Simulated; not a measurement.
**Ca: single points about a listed cell**

Aim: see how energy, forces, stress and gap of Ca answer to moves of single atoms, random distortions, further strains and shifts, swapped elements, distortions that keep the symmetry. Nothing is relaxed unless a step says so.

Computed with an electronic-structure code (DFT PBE, scalar-relativistic, plane waves, PAW, unless a step's input says otherwise).

### 1 The starting structure

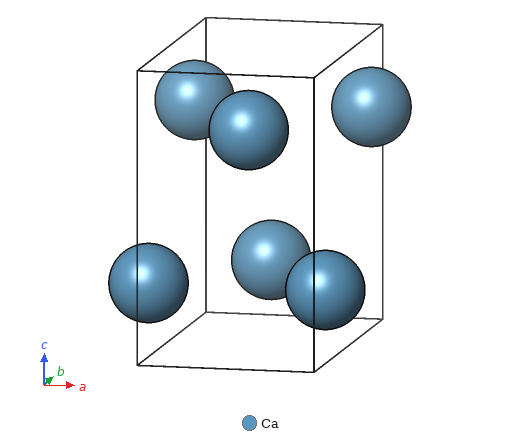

The starting structure, seen slightly off an axis (calcium blue). The cell drawn here is the conventional one.

As a file:

```
Ca
1.0
     1.97128   -3.39549    0.00000
     1.97128    3.39549    0.00000
     0.00000    0.00000    6.50911
Ca
2
Direct
  0.83559 0.16441 0.25000
  0.16441 0.83559 0.75000
```

The structure comes from the Materials Project (structure only).

### 2 A random distortion, cell strained

Against the listed cell: strain xx, yy, zz, yz, xz, xy = -2.8, -2.9, -3.6, +0.0, +0.2, -0.5 %; atoms moved by 0.06 Å root mean square, at most 0.06 Å.

input.yaml reads:

```yaml
crystal:
  lattice:
    - [1.9325057608, -3.306809435, 0.0029118325]
    - [1.898550859, 3.287096675, 0.0052886756]
    - [0.0135389524, 0.0022781891, 6.2766713598]
  atoms:
    - { symbol: Ca, position: [0.8510889958, 0.1744173261, 0.245868868] }
    - { symbol: Ca, position: [0.1489110042, 0.8255826739, 0.754131132] }
basis:
  ecutwfc: 420
kpoints:
  mp_grid: { grid: [12, 12, 6] }
hamiltonian:
  xc: pbe
scf:
  occupations: { method: gaussian, width: 0.1 }
output:
  forces: true
  stress: true
  eigenvalues: true
```

Started as:

```
dft run input.yaml --threads 1 --pin off --max-ram 1331MiB --backend cpu --events-out ev --progress --plain --runs-dir out
```

The program printed, shortened:

```text
Warning: RAYON_NUM_THREADS=1 ignored (pool sized by the plan → 1); use --threads N
[...]
Pseudopotentials: kind: paw
Pseudopotential: Ca, paw, valence charge 10, recommended cutoff 420 eV (normal), Ca.paw
Functional definition: PBE
[...]
Crystal: 2 atoms, lattice volume = 79.277 Å³
Basis set: ecut = 420 eV, 1539 PW (Γ), exchange–correlation on 54×54×90 points (8 copies of the dense FFT grid, shifted against one another)
Bands: 14, of which v1, the nominal top of the filled ones, is band 10 counted from 1 (9 counted from 0)
Symmetry: 2 space group operations
Space group: P-1 (ITA 2), of the structure as read, at distance tolerance 4.3e-5 Å
k-points: 436 of 864
[...]
SCF iter   1: F=—  HF=-3633.690950 eV  |F-HF|=—  |Δ(HF+E_count)|=         —  Δρ=1.73e-3  dr2=4.77e-3  ethr=1.77e-3  ⟨swp⟩=7.1  Hψ=39811  notcnv=0
[...]
SCF iter   6: F=-3633.691092 eV  HF=-3633.691092 eV  |F-HF|=2.66e-9  |Δ(HF+E_count)|=   3.17e-8  Δρ=2.64e-6  dr2=9.34e-9  ethr=3.52e-10  ⟨swp⟩=2.1  Hψ=20269  notcnv=0
[...]
SCF converged after 6 iterations
Free energy (F): -3633.691092 eV
[...]
E sigma→0 (E₀):  -3633.685756 eV
Entropy (-TS):   -0.010671 eV (-5.336 meV/atom)
Fermi energy:    5.451682 eV
[...]
--- Forces (eV/Å), atoms counted from 1 ---
  atom   1  Ca    -0.04360666     0.02994296     0.10820498
  atom   2  Ca     0.04360666    -0.02994296    -0.10820498
[...]
--- Stress (GPa, compression-positive) ---
        0.978627       0.368446      -0.047240
        0.368446       1.454650      -0.004625
       -0.047240      -0.004625       1.541574
  P = ⅓ Tr σ = 1.3250 GPa (13.250 kbar)
--- Band table (eV; the first three rows and the last of 436) ---
  k-point 0: bands = ["-36.4804", "-36.4623", "-17.5541", "-17.4199", "-17.4073", "-17.3918", "-17.3897", "-17.3809", "1.2590", "4.3547", "5.2536", "7.7426", "7.7748", "7.8260"]
[...]
```

It took 37 s on 1 thread of an Arm CPU, shared host; peak memory 0.67 GiB.

### 3 Variant: basis.precision f64, eigensolver.kind davidson, ecutwfc left out

input.yaml, as its differences from that of step 2:

```diff
@@ -9,3 +9,3 @@
 basis:
-  ecutwfc: 420
+  precision: f64
 kpoints:
@@ -16,5 +16,6 @@
   occupations: { method: gaussian, width: 0.1 }
+  eigensolver: { kind: davidson }
 output:
   forces: true
+  eigenvalues: true
   stress: true
-  eigenvalues: true
```

Started as:

```
dft run input.yaml --threads 1 --pin off --max-ram 1331MiB --backend cpu --events-out ev --progress --plain --runs-dir out
```

The program printed, shortened:

```text
Warning: RAYON_NUM_THREADS=1 ignored (pool sized by the plan → 1); use --threads N
[...]
[... 3 set-up lines as earlier in the session ...]
[...]
Crystal: 2 atoms, lattice volume = 79.277 Å³
Basis set: ecut = 420 eV, 1539 PW (Γ), exchange–correlation on 54×54×90 points (8 copies of the dense FFT grid, shifted against one another)
Bands: 14, of which v1, the nominal top of the filled ones, is band 10 counted from 1 (9 counted from 0)
[... 2 set-up lines as earlier in the session ...]
k-points: 436 of 864
[...]
SCF iter   1: F=—  HF=-3633.690616 eV  |F-HF|=—  |Δ(HF+E_count)|=         —  Δρ=1.67e-3  dr2=4.32e-3  ethr=1.77e-3  ⟨swp⟩=14.5  Hψ=39725  notcnv=0
[...]
the search or the solves at the SCF's close seem to have found levels that the self-consistency loop had missed (the run counts 1). By its estimate they hold under 1e-12 electrons; where the run keeps them, the occupations were computed again with them
[...]
SCF converged after 6 iterations
Free energy (F): -3633.691092 eV
[...]
E sigma→0 (E₀):  -3633.685756 eV
Entropy (-TS):   -0.010671 eV (-5.336 meV/atom)
Fermi energy:    5.451669 eV
[...]
--- Forces (eV/Å), atoms counted from 1 ---
  atom   1  Ca    -0.04361057     0.02994493     0.10816397
  atom   2  Ca     0.04361057    -0.02994493    -0.10816397
[...]
--- Stress (GPa, compression-positive) ---
        0.978632       0.368464      -0.047235
        0.368464       1.454675      -0.004626
       -0.047235      -0.004626       1.541568
  P = ⅓ Tr σ = 1.3250 GPa (13.250 kbar)
--- Band table (eV; the first three rows and the last of 436) ---
  k-point 0: bands = ["-36.4803", "-36.4622", "-17.5541", "-17.4199", "-17.4073", "-17.3918", "-17.3897", "-17.3809", "1.2590", "4.3546", "5.2536", "7.7426", "7.7748", "7.8260"]
[...]
```

Run time: 59 s. Hardware: 1 thread of an Arm CPU, shared host; peak memory 0.55 GiB.

```csv
run,ending,energy change,pressure (GPa),gap (eV),force (eV/Å),cycles,time
step 2,converged,0,1.3,0.00,0.12,6,37 s
variant,converged,0.0 meV/atom,1.3,0.00,0.12,6,59 s
```

Energy and cycle count are those of the reference, so the change (arithmetic precision and solver) left the result and the number of cycles as they were. Cost: 59 s against 37 s.

### 4 Forces of step 2

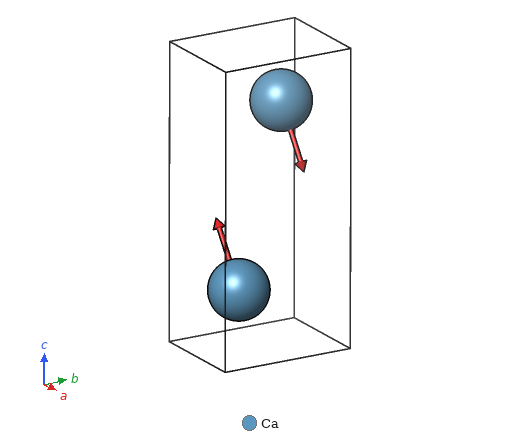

The distorted cell with the forces as red arrows; the longest stands for 0.12 eV/Å.

### 5 A distortion of lower symmetry

The change: strain xx, yy, zz, yz, xz, xy = +6.5, +4.8, -3.3, +3.3, +0.0, +0.0 %; atoms moved by 0.10 Å root mean square, at most 0.10 Å.

input.yaml reads:

```yaml
crystal:
  lattice:
    - [2.099132956, -3.5589151224, -0.1111004387]
    - [2.099132956, 3.5589151224, 0.1111004387]
    - [0.0, 0.2129781361, 6.2910564967]
  atoms:
    - { symbol: Ca, position: [0.8415201361, 0.1584798639, 0.2359393399] }
    - { symbol: Ca, position: [0.1584798639, 0.8415201361, 0.7640606601] }
basis:
  ecutwfc: 420
kpoints:
  mp_grid: { grid: [10, 10, 6] }
hamiltonian:
  xc: pbe
scf:
  occupations: { method: gaussian, width: 0.1 }
output:
  forces: true
  stress: true
  eigenvalues: true
  write_density: true
  write_potential: true
  elf: true
  volumetric_format: npy
```

Started as:

```
dft run input.yaml --threads 1 --pin off --max-ram 1331MiB --backend cpu --events-out ev --progress --plain --runs-dir out
```

The program printed:

```text
Warning: RAYON_NUM_THREADS=1 ignored (pool sized by the plan → 1); use --threads N
Engine: dft, aarch64-unknown-linux-gnu
[... 3 set-up lines as earlier in the session ...]
  parameter kappa = 0.804
  parameter beta = 0.06672455060314922
  exchange = pbe_x(kappa = kappa, mu = beta*pi^2/3)
  correlation = pbe_c(beta = beta)
Crystal: 2 atoms, lattice volume = 93.897 Å³
Basis set: ecut = 420 eV, 1825 PW (Γ), exchange–correlation on 60×60×90 points (8 copies of the dense FFT grid, shifted against one another)
Bands: 14, of which v1, the nominal top of the filled ones, is band 10 counted from 1 (9 counted from 0)
Symmetry: 4 space group operations
Space group: C2/m (ITA 12), of the structure as read, at distance tolerance 4.5e-5 Å
k-points: 172 of 600
Non-local potential: Ca, projectors of the file, l = 0: 3, l = 1: 2, l = 2: 2
PAW form: soft (Blöchl's): semilocal exchange-correlation on the pseudo side does not see the compensation charge
PAW one-centre angular grid: Ca, 110 points (default); XC on 64 Gauss nodes
Initial density: superposition of atomic densities (neutral atoms: chi_scale 0, normalization atom), corrected by the library's trained network
Initial wavefunctions: pseudopotential atomic-orbital guess
Functional: x = pbe(κ = 0.804, μ = 0.2195149727645171), c = pbe(β = 0.06672455060314922)
SCF iter   1: F=—  HF=-3633.603518 eV  |F-HF|=—  |Δ(HF+E_count)|=         —  Δρ=1.15e-3  dr2=2.35e-3  ethr=1.77e-3  ⟨swp⟩=7.4  Hψ=16157  notcnv=0
preconditioner: auto → Kerker (q_TF=auto, 2.108 Å⁻¹)  [metal: Δε(μ)=0.008 eV  Ē_g=2.444 eV  σ=0.100 eV  W_gap=0.05  n_scr=22 (ndim 8)  ℏωp=7.7 eV  f_vac=0.000  D(μ)=3.00/eV (n_scr^D=22)]
SCF iter   2: F=—  HF=-3633.604014 eV  |F-HF|=—  |Δ(HF+E_count)|=   4.95e-4  Δρ=7.04e-4  dr2=9.72e-4  ethr=1.18e-5  ⟨swp⟩=2.0  Hψ=4380  notcnv=0
SCF iter   3: F=—  HF=-3633.603943 eV  |F-HF|=—  |Δ(HF+E_count)|=   7.10e-5  Δρ=1.93e-4  dr2=8.91e-5  ethr=4.86e-6  ⟨swp⟩=1.5  Hψ=2526  notcnv=0
SCF iter   4: F=—  HF=-3633.603927 eV  |F-HF|=—  |Δ(HF+E_count)|=   1.56e-5  Δρ=4.80e-5  dr2=1.84e-6  ethr=4.45e-7  ⟨swp⟩=2.1  Hψ=3064  notcnv=0
SCF iter   5: F=—  HF=-3633.603929 eV  |F-HF|=—  |Δ(HF+E_count)|=   1.46e-6  Δρ=1.10e-5  dr2=2.15e-7  ethr=9.22e-9  ⟨swp⟩=2.9  Hψ=4011  notcnv=0
SCF iter   6: F=-3633.603929 eV  HF=-3633.603929 eV  |F-HF|=9.75e-9  |Δ(HF+E_count)|=   1.60e-8  Δρ=3.36e-6  dr2=2.56e-8  ethr=5.00e-10  ⟨swp⟩=8.9  Hψ=16071  notcnv=0
SCF 1 converged in 6 iterations: F = -3633.603929 eV  dr2 = 2.56e-8
SCF converged after 6 iterations
Free energy (F): -3633.603929 eV
Harris-Foulkes:  -3633.603929 eV  (|F-HF|=9.75e-9)
Internal energy: -3633.588866 eV  (E = F + TS)
E sigma→0 (E₀):  -3633.596397 eV
Entropy (-TS):   -0.015063 eV (-7.531 meV/atom)
Fermi energy:    4.284447 eV
--- Per-component energies (eV) ---
  E_band       = -368.257406
  E_kinetic    = 549.221949
  E_local      = -1769.223370  (includes V_loc(G=0)·N_el)
  E_nonlocal   = 127.093783
  E_hartree    = 595.574143
  E_xc         = -270.968976
  E_vxc        = -337.668872  (∫ρ·V_xc dr)
  E_paw        = -1716.386439  (= ΣΔE_a)
  E_vpaw       = -128.832044  (= ΣTr[D̂ρ^β])
  E_aug_tail   = -0.000012  (compensation charges beyond the density's cutoff)
  E_ewald      = -1148.899945
  E_smearing   = -0.015063  (= −TS)
  E_closure    = 0.000000  (closes the sum)
  Σ components = -3633.603929   (vs F -3633.603929, Δ=0.00e0)
--- Forces (eV/Å), atoms counted from 1 ---
  atom   1  Ca     0.00000000     0.06611402     0.25439466
  atom   2  Ca    -0.00000000    -0.06611402    -0.25439466
  max |Σ_I F_I| component: 1.39e-17 eV/Å
--- Stress (GPa, compression-positive) ---
       -2.147038      -0.000000      -0.000000
       -0.000000      -1.577523      -0.546282
       -0.000000      -0.546282      -0.034930
  P = ⅓ Tr σ = -1.2532 GPa (-12.532 kbar)
--- Band table (eV; the first three rows and the last of 172) ---
  k-point 0: bands = ["-38.0305", "-38.0174", "-19.0742", "-18.9765", "-18.9747", "-18.9559", "-18.9537", "-18.9513", "0.4054", "3.5316", "4.3271", "6.2855", "6.3863", "6.5615"]
  k-point 1: bands = ["-38.0298", "-38.0181", "-19.0668", "-18.9760", "-18.9737", "-18.9603", "-18.9564", "-18.9533", "0.5262", "2.9935", "4.7489", "6.2219", "6.2951", "6.4768"]
  k-point 2: bands = ["-38.0280", "-38.0199", "-19.0472", "-18.9819", "-18.9748", "-18.9688", "-18.9576", "-18.9567", "0.8795", "2.1926", "5.2741", "6.1567", "6.1999", "6.3104"]
  k-point 171: bands = ["-38.0222", "-38.0177", "-19.0626", "-19.0417", "-18.9892", "-18.9765", "-18.9722", "-18.9695", "3.5002", "3.7404", "4.1766", "4.5084", "5.4975", "5.9819"]
```

It took 28 s on 1 thread of an Arm CPU, shared host; peak memory 0.5 GiB.

The maps below are laid out on this run's own conventional cell (a, b, c = 7.121, 4.198, 6.295 Å).

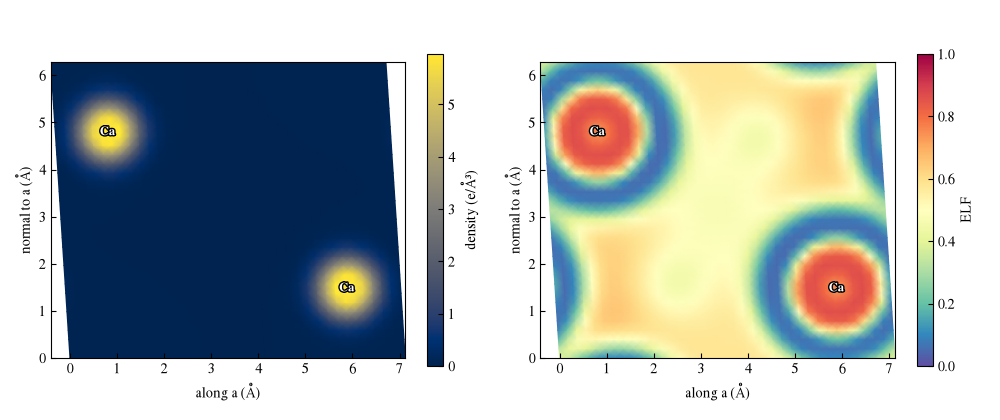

Density (left) and ELF (right) in a lattice plane of the grid's cell (edges 7.12 and 6.29 Å, at 0.000 of the third edge), which holds Ca. Only atoms in the plane are labelled; the density scale stops at 5.97 e/Å³. Both are smooth fields of the valence electrons: close to the nuclei they are not physical.

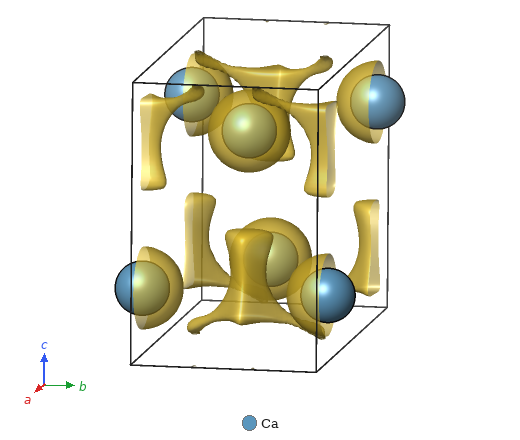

Surface of ELF = 0.59, drawn in one cell.

Outside the cores ELF peaks at 0.65 between the atoms, 2.4 Å from Ca.

### 6 Changed: occupations.method methfessel_paxton, occupations.width 0.01

input.yaml, as its differences from that of step 5:

```diff
@@ -15,10 +15,6 @@
 scf:
-  occupations: { method: gaussian, width: 0.1 }
+  occupations: { method: methfessel_paxton, width: 0.01 }
 output:
   forces: true
+  eigenvalues: true
   stress: true
-  eigenvalues: true
-  write_density: true
-  write_potential: true
-  elf: true
-  volumetric_format: npy
```

Started as:

```
dft run input.yaml --threads 1 --pin off --max-ram 1331MiB --backend cpu --events-out ev --progress --plain --runs-dir out
```

The program printed, shortened:

```text
Warning: RAYON_NUM_THREADS=1 ignored (pool sized by the plan → 1); use --threads N
[...]
[... 3 set-up lines as earlier in the session ...]
[...]
Crystal: 2 atoms, lattice volume = 93.897 Å³
Basis set: ecut = 420 eV, 1825 PW (Γ), exchange–correlation on 60×60×90 points (8 copies of the dense FFT grid, shifted against one another)
Bands: 14, of which v1, the nominal top of the filled ones, is band 10 counted from 1 (9 counted from 0)
[... 2 set-up lines as earlier in the session ...]
k-points: 172 of 600
[...]
SCF iter   1: F=—  HF=-3633.595636 eV  |F-HF|=—  |Δ(HF+E_count)|=         —  Δρ=1.20e-3  dr2=2.64e-3  ethr=1.77e-3  ⟨swp⟩=8.2  Hψ=17401  notcnv=0
[...]
SCF converged after 6 iterations
Stability not checked: this state was not tested for a lower state beside it, because cold or Methfessel-Paxton smearing, or corrected tetrahedra, fill the levels in a way that the test cannot read (fill_not_monotonic; see scf.lower_state_search)
Free energy (F): -3633.596023 eV
[...]
E sigma→0 (E₀):  -3633.596015 eV
Entropy (-TS):   -0.000029 eV (-0.015 meV/atom)
Fermi energy:    4.297014 eV
[...]
--- Forces (eV/Å), atoms counted from 1 ---
  atom   1  Ca     0.00000000     0.06535910     0.25585954
  atom   2  Ca    -0.00000000    -0.06535910    -0.25585954
[...]
--- Stress (GPa, compression-positive) ---
       -2.119771      -0.000000      -0.000000
       -0.000000      -1.552321      -0.593178
       -0.000000      -0.593178      -0.140823
  P = ⅓ Tr σ = -1.2710 GPa (-12.710 kbar)
--- Band table (eV; the first three rows and the last of 172) ---
  k-point 0: bands = ["-38.0300", "-38.0170", "-19.0746", "-18.9758", "-18.9738", "-18.9551", "-18.9532", "-18.9513", "0.4053", "3.5315", "4.3273", "6.2857", "6.3872", "6.5618"]
[...]
```

It took 21 s on 1 thread of an Arm CPU, shared host; peak memory 0.5 GiB.

```csv
run,ending,energy change,pressure (GPa),gap (eV),force (eV/Å),cycles,time
step 5,converged,0,-1.3,0.00,0.26,6,28 s
variant,converged,+0.2 meV/atom (σ→0),-1.3,0.00,0.26,6,21 s
```

Changing the smearing hardly moves the energy: +0.2 meV/atom.

### 7 Forces of step 5

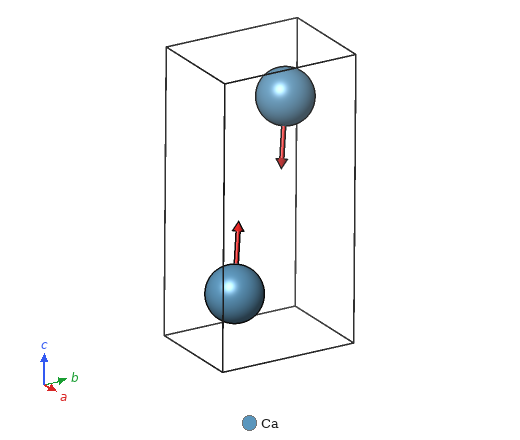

The distorted cell with the forces as red arrows; the longest stands for 0.26 eV/Å.

### 8 One element swapped, cell strained: Ca → Sr, first probe

What differs from the listed cell: Sr takes all sites of Ca, and lengths are scaled by 1.065 as a first guess of the size; strain xx, yy, zz, yz, xz, xy = +0.4, -0.5, -6.0, +0.0, +0.0, +0.0 %; atoms moved by 0.10 Å root mean square, at most 0.10 Å.

input.yaml reads:

```yaml
crystal:
  lattice:
    - [2.1075036883, -3.5976374467, 0.0]
    - [2.1075036883, 3.5976374467, 0.0]
    - [0.0, 0.0, 6.5119009683]
  atoms:
    - { symbol: Sr, position: [0.8208611856, 0.1791388144, 0.25] }
    - { symbol: Sr, position: [0.1791388144, 0.8208611856, 0.75] }
basis:
  ecutwfc: 420
kpoints:
  mp_grid: { grid: [6, 6, 4] }
hamiltonian:
  xc: pbe
scf:
  occupations: { method: gaussian, width: 0.1 }
output:
  forces: true
  stress: true
  eigenvalues: true
```

Started as:

```
dft run input.yaml --threads 1 --pin off --max-ram 1331MiB --backend cpu --events-out ev --progress --plain --runs-dir out
```

The program printed, shortened:

```text
Warning: RAYON_NUM_THREADS=1 ignored (pool sized by the plan → 1); use --threads N
[...]
[... 1 set-up line as earlier in the session ...]
Pseudopotential: Sr, paw, valence charge 10, recommended cutoff 420 eV (normal), Sr.paw
[... 1 set-up line as earlier in the session ...]
[...]
Crystal: 2 atoms, lattice volume = 98.747 Å³
Basis set: ecut = 420 eV, 1911 PW (Γ), exchange–correlation on 60×60×90 points (8 copies of the dense FFT grid, shifted against one another)
Bands: 14, of which v1, the nominal top of the filled ones, is band 10 counted from 1 (9 counted from 0)
Symmetry: 8 space group operations
Space group: Cmcm (ITA 63), of the structure as read, at distance tolerance 4.6e-5 Å
k-points: 39 of 144
[...]
SCF iter   1: F=—  HF=-7088.356233 eV  |F-HF|=—  |Δ(HF+E_count)|=         —  Δρ=1.73e-3  dr2=6.85e-3  ethr=1.77e-3  ⟨swp⟩=8.4  Hψ=4025  notcnv=0
[...]
SCF iter   6: F=-7088.356209 eV  HF=-7088.356209 eV  |F-HF|=3.81e-9  |Δ(HF+E_count)|=   4.97e-8  Δρ=5.62e-6  dr2=3.68e-8  ethr=5.00e-10  ⟨swp⟩=6.9  Hψ=2895  notcnv=0
[...]
SCF converged after 6 iterations
Free energy (F): -7088.356209 eV
[...]
E sigma→0 (E₀):  -7088.349283 eV
Entropy (-TS):   -0.013853 eV (-6.926 meV/atom)
Fermi energy:    5.867535 eV
[...]
--- Forces (eV/Å), atoms counted from 1 ---
  atom   1  Sr     0.00000000    -0.02865658     0.00000000
  atom   2  Sr     0.00000000     0.02865658     0.00000000
[...]
--- Stress (GPa, compression-positive) ---
        1.542781       0.000000       0.000000
        0.000000       1.034174       0.000000
        0.000000       0.000000       2.240717
  P = ⅓ Tr σ = 1.6059 GPa (16.059 kbar)
--- Band table (eV; the first three rows and the last of 39) ---
  k-point 0: bands = ["-30.5199", "-30.4910", "-12.7062", "-12.4481", "-12.4209", "-12.3864", "-12.3836", "-12.3829", "2.0470", "4.7870", "6.2827", "8.0720", "8.3403", "8.4199"]
[...]
```

It took 5.3 s on 1 thread of an Arm CPU, shared host; peak memory 0.39 GiB.

[end of part 1 of 2]
